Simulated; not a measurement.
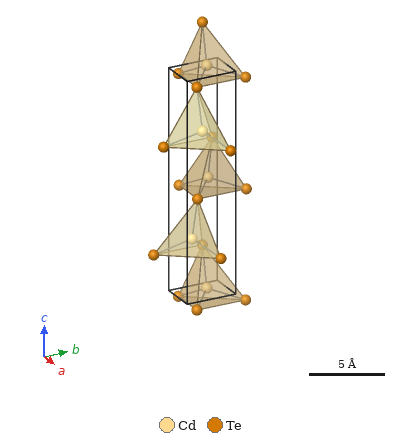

*The structure as given in the input (polyhedral view of the cell of the calculation, seen slightly off an axis; polyhedra are completed across the faces of the cell).*

**Run report: CdTe, single-point calculation**

CdTe (P1, 8 atoms in the cell), computed with DFT PBE, scalar-relativistic, plane waves, PAW, PAW set soft_1, no spin polarisation.

The structure derives from a Materials Project entry. Figures and captions count atoms from 1; the log counts them from 0 in places.

## Input file
```yaml
crystal:
  lattice:
    - [4.6759061936, 0.0, 0.0]
    - [-2.3379530968, 4.0494535494, 0.0]
    - [0.0, 0.0, 15.3370748241]
  atoms:
    - { symbol: Cd, position: [0.3132600574, 0.6616029024, 0.0001225238] }
    - { symbol: Cd, position: [0.3534066092, 0.6717304309, 0.5001225238] }
    - { symbol: Cd, position: [0.4953552109, 0.2901176259, 0.2501225238] }
    - { symbol: Cd, position: [0.8379781224, 0.3765490408, 0.7501225238] }
    - { symbol: Te, position: [0.1727149571, 0.6261484379, 0.1873774762] }
    - { symbol: Te, position: [0.4939517096, 0.7071848955, 0.6873774762] }
    - { symbol: Te, position: [0.6789449377, 0.3364306987, 0.4373774762] }
    - { symbol: Te, position: [0.6543883956, 0.330235968, 0.9373774762] }
basis:
  ecutwfc: 420
kpoints:
  mp_grid: { grid: [9, 9, 2] }
hamiltonian:
  xc: pbe
  pseudopotentials: { kind: paw, paw: { folder: soft_1 } }
scf:
  occupations: { method: gaussian, width: 0.05 }
output:
  forces: true
  stress: true
  eigenvalues: true
  write_density: true
  write_potential: true
  elf: true
  volumetric_format: npy
```

Hardware: 4 threads of Arm Neoverse V2, 24 GiB of memory available, shared host.

Command:
```bash
dft run input.yaml --threads 4 --pin off --max-ram 8192MiB --backend cpu --events-out ev --progress --plain --runs-dir out
```

## Log
```
Engine: dft, aarch64-unknown-linux-gnu
Pseudopotentials: kind: paw
Pseudopotential: Cd, paw, valence charge 20, recommended cutoff 420 eV (normal), [file]
Pseudopotential: Te, paw, valence charge 16, recommended cutoff 420 eV (normal), [file]
Functional definition: PBE
  parameter kappa = 0.804
  parameter beta = 0.06672455060314922
  exchange = pbe_x(kappa = kappa, mu = beta*pi^2/3)
  correlation = pbe_c(beta = beta)
Crystal: 8 atoms, lattice volume = 290.405 Å³
Basis set: ecut = 420 eV, 5649 PW (Γ), exchange–correlation on 64×64×216 points (8 copies of the dense FFT grid, shifted against one another)
Bands: 87, of which v1, the nominal top of the filled ones, is band 72 counted from 1 (71 counted from 0)
Symmetry: 1 space group operations
Space group: P1 (ITA 1), of the structure as read, at distance tolerance 6.6e-5 Å
k-points: 82 of 162 (time reversal used)
Non-local potential: Cd, projectors of the file, l = 0: 3, l = 1: 2, l = 2: 2, l = 3: 1
Non-local potential: Te, projectors of the file, l = 0: 2, l = 1: 2, l = 2: 2, l = 3: 1
PAW form: soft (Blöchl's): semilocal exchange-correlation on the pseudo side does not see the compensation charge
PAW one-centre angular grid: Cd, 590 points (default); XC on 64 Gauss nodes
PAW one-centre angular grid: Te, 590 points (default); XC on 64 Gauss nodes
Initial density: superposition of atomic densities (chi_scale 0.1, normalization cell, long waves kept (reshape's long-wave potential 0.00 eV rms))
Initial wavefunctions: pseudopotential atomic-orbital guess
Functional: x = pbe(κ = 0.804, μ = 0.2195149727645171), c = pbe(β = 0.06672455060314922)
SCF iter   1: F=—  HF=-60941.864141 eV  |F-HF|=—  |Δ(HF+E_count)|=         —  Δρ=2.11e-2  dr2=9.14e-1  ethr=3.10e-3  ⟨swp⟩=7.0  Hψ=27892  notcnv=0  defer=188
preconditioner: auto → Resta (q_TF=auto, 2.427 Å⁻¹)  ε∞=3.8  [insulator: Δε(μ)=0.435 eV  Ē_g=11.120 eV  σ=0.050 eV  W_gap=1.00  n_scr=64 (ndim 8)  ℏωp=18.5 eV  f_vac=0.169  D(μ)=0.00/eV (n_scr^D=0)  ε∞_Penn≈3.8]
SCF iter   2: F=—  HF=-60941.703716 eV  |F-HF|=—  |Δ(HF+E_count)|=   1.60e-1  Δρ=9.78e-3  dr2=2.17e-1  ethr=6.35e-4  ⟨swp⟩=2.2  Hψ=11294  notcnv=0  defer=861
SCF iter   3: F=—  HF=-60941.723667 eV  |F-HF|=—  |Δ(HF+E_count)|=   2.00e-2  Δρ=3.84e-3  dr2=3.78e-2  ethr=1.51e-4  ⟨swp⟩=3.0  Hψ=11234  notcnv=0  defer=861
SCF iter   4: F=—  HF=-60941.727549 eV  |F-HF|=—  |Δ(HF+E_count)|=   3.88e-3  Δρ=6.18e-4  dr2=1.48e-3  ethr=2.62e-5  ⟨swp⟩=2.4  Hψ=10369  notcnv=0  defer=861
SCF iter   5: F=—  HF=-60941.728845 eV  |F-HF|=—  |Δ(HF+E_count)|=   1.30e-3  Δρ=2.73e-4  dr2=3.64e-4  ethr=1.03e-6  ⟨swp⟩=2.0  Hψ=10865  notcnv=0  defer=861
SCF iter   6: F=—  HF=-60941.729497 eV  |F-HF|=—  |Δ(HF+E_count)|=   6.52e-4  Δρ=6.29e-5  dr2=1.78e-5  ethr=2.53e-7  ⟨swp⟩=2.0  Hψ=9225  notcnv=0  defer=861
SCF iter   7: F=—  HF=-60941.729799 eV  |F-HF|=—  |Δ(HF+E_count)|=   3.02e-4  Δρ=1.85e-5  dr2=1.34e-6  ethr=1.24e-8  ⟨swp⟩=2.0  Hψ=9234  notcnv=0  defer=861
SCF iter   8: F=—  HF=-60941.729804 eV  |F-HF|=—  |Δ(HF+E_count)|=   4.90e-6  Δρ=5.48e-6  dr2=1.57e-7  ethr=9.32e-10  ⟨swp⟩=2.2  Hψ=9379  notcnv=0  defer=861
SCF iter   9: F=-60941.729804 eV  HF=-60941.729804 eV  |F-HF|=6.62e-10  |Δ(HF+E_count)|=   2.33e-7  Δρ=3.11e-6  dr2=5.27e-8  ethr=6.94e-11  ⟨swp⟩=18.2  Hψ=57264  notcnv=0
SCF 1 converged in 9 iterations: F = -60941.729804 eV  dr2 = 5.27e-8
  greatest PAW one-centre occupation: 1.000 electrons in one spin orbital (limit 2), on the Cd atom at site 0 (counted from 0), in its partial waves of l = 0
SCF converged after 9 iterations
Free energy (F): -60941.729804 eV
Harris-Foulkes:  -60941.729804 eV  (|F-HF|=6.62e-10)
Internal energy: -60941.729804 eV  (E = F + TS)
E sigma→0 (E₀):  -60941.729804 eV
Fermi energy:    6.917547 eV
--- Per-component energies (eV) ---
  E_band       = -3262.765848
  E_kinetic    = 2446.770733
  E_local      = -23713.481612  (includes V_loc(G=0)·N_el)
  E_nonlocal   = 745.316381
  E_hartree    = 11134.428242
  E_xc         = -1112.308553
  E_vxc        = -1187.021767  (∫ρ·V_xc dr)
  E_paw        = -35087.513955  (= ΣΔE_a)
  E_vpaw       = -3823.206447  (= ΣTr[D̂ρ^β])
  E_aug_tail   = 0.001745  (compensation charges beyond the density's cutoff)
  E_ewald      = -15354.942785
  E_smearing   = -0.000000  (= −TS)
  E_closure    = -0.000000  (closes the sum)
  Σ components = -60941.729804   (vs F -60941.729804, Δ=0.00e0)
--- Forces (eV/Å), atoms counted from 1 ---
  atom   1  Cd     0.02918454     0.04845191     0.09013024
  atom   2  Cd     0.01930146     0.04583412     0.08251281
  atom   3  Cd     0.19181345     0.02197954     0.15786950
  atom   4  Cd    -0.22319148    -0.08218962     0.15430300
  atom   5  Te     0.19781411     0.08174730    -0.06010599
  atom   6  Te    -0.15544175    -0.00641740    -0.05568427
  atom   7  Te    -0.07586556    -0.06613527    -0.17796992
  atom   8  Te     0.01638666    -0.04327050    -0.19106125
  max |Σ_I F_I| component: 5.88e-6 eV/Å
--- Stress (GPa, compression-positive) ---
       -0.390041      -0.078634       0.019802
       -0.078634      -0.087711       0.031609
        0.019802       0.031609      -0.731766
  P = ⅓ Tr σ = -0.4032 GPa (-4.032 kbar)
--- Band table (eV; the first three rows and the last of 82) ---
  k-point 0: bands = ["-95.4394", "-95.4365", "-95.4070", "-95.3981", "-56.5099", "-56.5035", "-56.4950", "-56.4918", "-56.4857", "-56.4799", "-56.4763", "-56.4636", "-56.4597", "-56.4567", "-56.4541", "-56.4431", "-29.3300", "-29.3269", "-29.3235", "-29.3202", "-29.3199", "-29.3181", "-29.3070", "-29.3028", "-29.2986", "-29.2950", "-29.2844", "-29.2780", "-29.2745", "-29.2706", "-29.2640", "-29.2530", "-29.2512", "-29.2455", "-29.2370", "-29.2347", "-4.2289", "-4.0694", "-4.0077", "-3.8487", "-1.5266", "-1.5183", "-1.5029", "-1.4943", "-1.4793", "-1.4766", "-1.4671", "-1.4553", "-1.4520", "-1.3447", "-1.3385", "-1.3208", "-1.3178", "-1.3124", "-1.2845", "-1.2789", "-1.2779", "-1.2710", "-1.2549", "-1.0278", "2.6309", "4.0230", "4.0958", "5.9494", "5.9909", "6.1005", "6.1546", "6.1931", "6.2669", "6.4821", "6.5733", "6.6668", "7.1683", "8.2471", "8.4339", "8.4700", "10.9417", "11.0775", "11.2649", "11.4385", "11.5300", "11.5657", "11.6810", "11.8406", "12.1294", "12.2340", "12.4061"]
  k-point 1: bands = ["-95.4394", "-95.4365", "-95.4070", "-95.3981", "-56.5099", "-56.5035", "-56.4950", "-56.4918", "-56.4858", "-56.4799", "-56.4763", "-56.4636", "-56.4597", "-56.4567", "-56.4541", "-56.4431", "-29.3300", "-29.3269", "-29.3235", "-29.3202", "-29.3199", "-29.3181", "-29.3070", "-29.3028", "-29.2986", "-29.2950", "-29.2844", "-29.2780", "-29.2745", "-29.2706", "-29.2640", "-29.2530", "-29.2512", "-29.2455", "-29.2370", "-29.2347", "-4.1782", "-4.1721", "-3.9051", "-3.8992", "-1.5208", "-1.5195", "-1.5024", "-1.4953", "-1.4812", "-1.4792", "-1.4694", "-1.4561", "-1.4274", "-1.4195", "-1.3218", "-1.3209", "-1.3161", "-1.3117", "-1.2856", "-1.2798", "-1.2709", "-1.2692", "-1.1323", "-1.1280", "3.0350", "3.0434", "5.3407", "5.3491", "6.0139", "6.0401", "6.0822", "6.0903", "6.3396", "6.3728", "6.4644", "6.5263", "8.0533", "8.0554", "8.3317", "8.3372", "11.0283", "11.0656", "11.1610", "11.2293", "11.4728", "11.5314", "11.8279", "11.8707", "12.1170", "12.1337", "12.9304"]
  k-point 2: bands = ["-95.4394", "-95.4365", "-95.4070", "-95.3981", "-56.5099", "-56.5035", "-56.4950", "-56.4918", "-56.4858", "-56.4799", "-56.4763", "-56.4636", "-56.4597", "-56.4567", "-56.4541", "-56.4431", "-29.3300", "-29.3269", "-29.3235", "-29.3202", "-29.3199", "-29.3181", "-29.3070", "-29.3028", "-29.2986", "-29.2950", "-29.2844", "-29.2780", "-29.2745", "-29.2706", "-29.2640", "-29.2530", "-29.2512", "-29.2455", "-29.2370", "-29.2347", "-4.1929", "-4.0426", "-3.9808", "-3.8325", "-1.5160", "-1.5064", "-1.4893", "-1.4833", "-1.4720", "-1.4638", "-1.4510", "-1.4466", "-1.4381", "-1.3473", "-1.3342", "-1.3218", "-1.3151", "-1.3097", "-1.2906", "-1.2821", "-1.2748", "-1.2570", "-1.2390", "-1.0065", "2.6845", "3.9565", "4.0275", "5.3815", "5.6034", "5.7709", "5.8155", "5.9003", "6.0079", "6.1411", "6.3846", "6.6274", "7.8810", "8.7826", "8.8781", "8.9280", "10.7907", "10.9130", "11.0491", "11.3834", "11.5151", "11.6897", "11.8924", "11.9826", "12.1557", "12.3051", "12.5781"]
  k-point 81: bands = ["-95.4394", "-95.4365", "-95.4070", "-95.3981", "-56.5099", "-56.5035", "-56.4950", "-56.4918", "-56.4858", "-56.4800", "-56.4763", "-56.4636", "-56.4597", "-56.4567", "-56.4541", "-56.4431", "-29.3301", "-29.3268", "-29.3233", "-29.3202", "-29.3198", "-29.3179", "-29.3068", "-29.3028", "-29.2986", "-29.2950", "-29.2845", "-29.2778", "-29.2743", "-29.2706", "-29.2637", "-29.2528", "-29.2512", "-29.2455", "-29.2370", "-29.2347", "-3.8949", "-3.8875", "-3.7816", "-3.7646", "-1.4663", "-1.4469", "-1.4372", "-1.4267", "-1.4089", "-1.3985", "-1.3868", "-1.3797", "-1.3446", "-1.3364", "-1.3246", "-1.3117", "-1.3034", "-1.2869", "-1.2700", "-1.2673", "-1.1095", "-1.0818", "-0.9096", "-0.8631", "2.5354", "2.7190", "3.1050", "3.2224", "4.4705", "4.6378", "4.8900", "4.9594", "5.4586", "5.5394", "5.6913", "5.9613", "8.5809", "9.0306", "9.5885", "9.7604", "10.4068", "10.6929", "11.2546", "11.5272", "11.7544", "11.9590", "12.8067", "12.8441", "13.4076", "13.6761", "13.8021"]
```

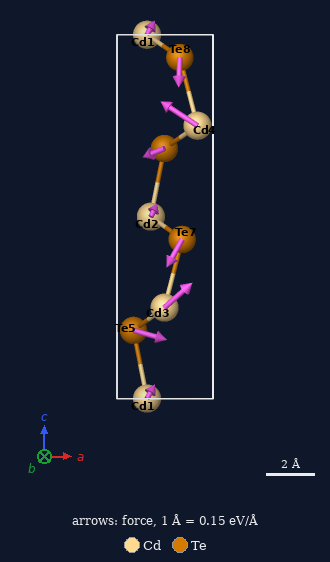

*Forces on the atoms as pink arrows (ball-and-stick view of the cell of the calculation, along the b axis; atoms are numbered from 1 in the order of the input).*

The largest act on Cd4 (0.28 eV/Å); Cd3 (0.25 eV/Å); Te5 (0.22 eV/Å); Te7 (0.20 eV/Å), among others. The geometry is not a stationary point of this energy.

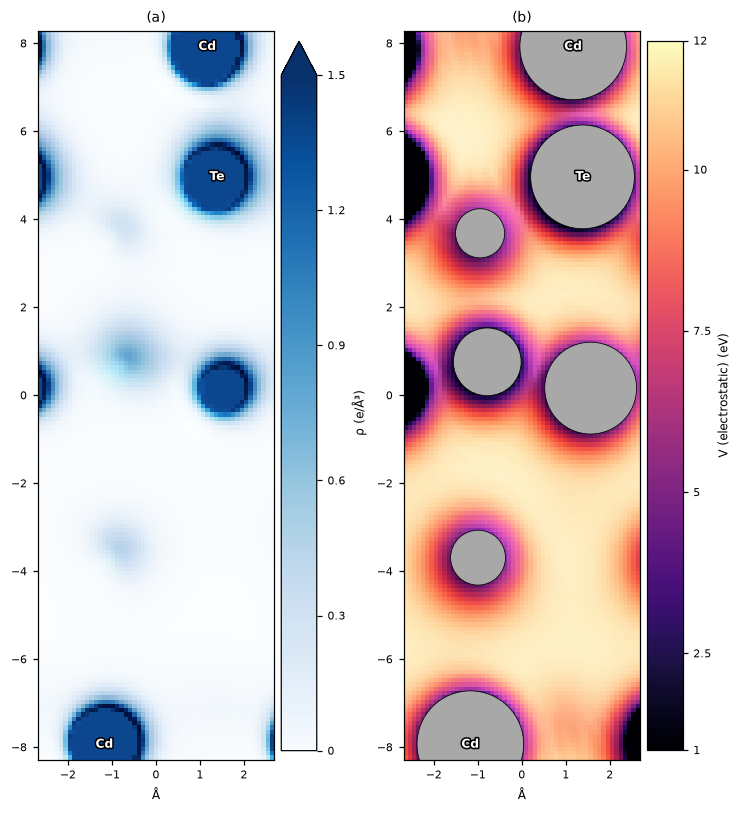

*(a) valence pseudo-density; (b) electrostatic potential (local pseudopotential plus Hartree) felt by an electron on the (101) plane of the conventional cell. Grey discs, where drawn, cover atomic cores.*

The section cuts through Cd and Te sites. Cd–Te (2.97 Å): the density is about 0.27 e/Å³ at the midpoint. Away from the nuclei the density in this plane falls to 0.006 e/Å³ at its lowest. Outside the cores the potential energy rises away from the atoms and is highest about 2.5 Å from the nearest atoms; outside the discs it spans about 9 eV, and its zero is arbitrary. Core electrons are frozen (PAW), so the fields are smoothed inside the atomic spheres.

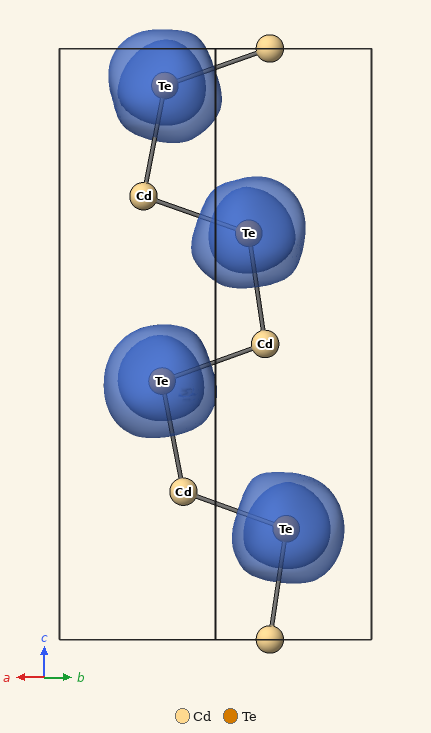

*Isosurface of the ELF at 0.6 (blue), seen along [110]. Only the valence region is drawn (cores and ρ < 0.01 e/Å³ removed). Sticks mark near contacts. The outline is the cell set on symmetry axes.*

Profiles from the grid: Cd–Te (2.83 Å): the ELF is about 0.50 at the midpoint. Cd–Te (2.87 Å): the ELF peaks at about 0.70 in the valence shell of Te, 1.2 Å from its nucleus, and drops to about 0.20 between the two atoms.

## Summary

- outcome: converged
- space group (tolerance 0.01 Å): P1 (1)
- electrons treated: 144
- free energy: −60941.7298 eV
- Fermi energy: 6.918 eV
- gap on the k-point mesh: 0.50 eV
- pressure: −0.40 GPa
- largest force (length of the vector): 0.284 eV/Å
- wall time: 62 s (CPU time 4.1 min)
- peak memory: 1.7 GiB
